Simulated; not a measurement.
# CO2: the cost of one run

Program: an electronic-structure code. Level of theory: DFT PBE, scalar-relativistic, plane waves, PAW. These are calculated values, not measurements.

5 further runs of the same task are left out: 5 set aside as unsound or not needed.

## 1. The starting structure

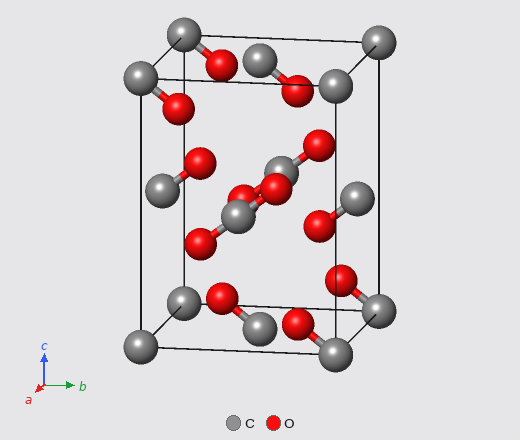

Start, viewed slightly off an axis; carbon grey, oxygen red. Atoms on the faces are drawn again on the opposite ones. The cell drawn here is the conventional one.

Coordinates:

```xyz
6
Lattice="2.6359 -2.3874 0.0000 2.6359 2.3874 0.0000 0.0000 0.0000 6.5872" Properties=species:S:1:pos:R:3 pbc="T T T"
C     0.0000    0.0000    0.0000
C     2.6359    0.0000    3.2936
O     2.6359   -1.4635    5.8747
O     2.6359    1.4635    0.7124
O     2.6359   -0.9239    2.5811
O     2.6359    0.9239    4.0060
```

This is candidate A: structure listed in a database for this formula (Cmce, No. 64).

(A quick probe on a coarse mesh, which set the mesh and smearing, is not shown.)

## 3. Full relaxation (candidate A)

Contents of input.yaml:

```yaml
crystal:
  lattice:
    - [2.63591123, -2.38737812, 0.0]
    - [2.63591123, 2.38737812, 0.0]
    - [0.0, 0.0, 6.58717491]
  atoms:
    - { symbol: C, position: [0.0, 0.0, 0.0] }
    - { symbol: C, position: [0.5, 0.5, 0.5] }
    - { symbol: O, position: [0.80650857, 0.19349143, 0.89184339] }
    - { symbol: O, position: [0.19349143, 0.80650857, 0.10815661] }
    - { symbol: O, position: [0.69349143, 0.30650857, 0.39184339] }
    - { symbol: O, position: [0.30650857, 0.69349143, 0.60815661] }
basis:
  ecutwfc: 420
kpoints:
  mp_grid: { grid: [6, 6, 4] }
hamiltonian:
  xc: pbe
scf:
  occupations: { method: gaussian, width: 0.02 }
output:
  forces: true
  stress: true
  eigenvalues: true
relax:
  adjacent_minimum: "off"
  f_tol: 0.01
  max_steps: 80
  cell: { stress_tol: 0.05 }
```

Run with:

```sh
> dft run input.yaml --threads 1 --pin off --max-ram 2560MiB --backend cpu --events-out ev --progress --plain --runs-dir out
```

**Question.** How long does this run take on 1 thread of Intel Xeon 6975P-C (Granite Rapids), shared host, and how much memory does it need?

About 50 s, with a peak of 0.45 GiB.
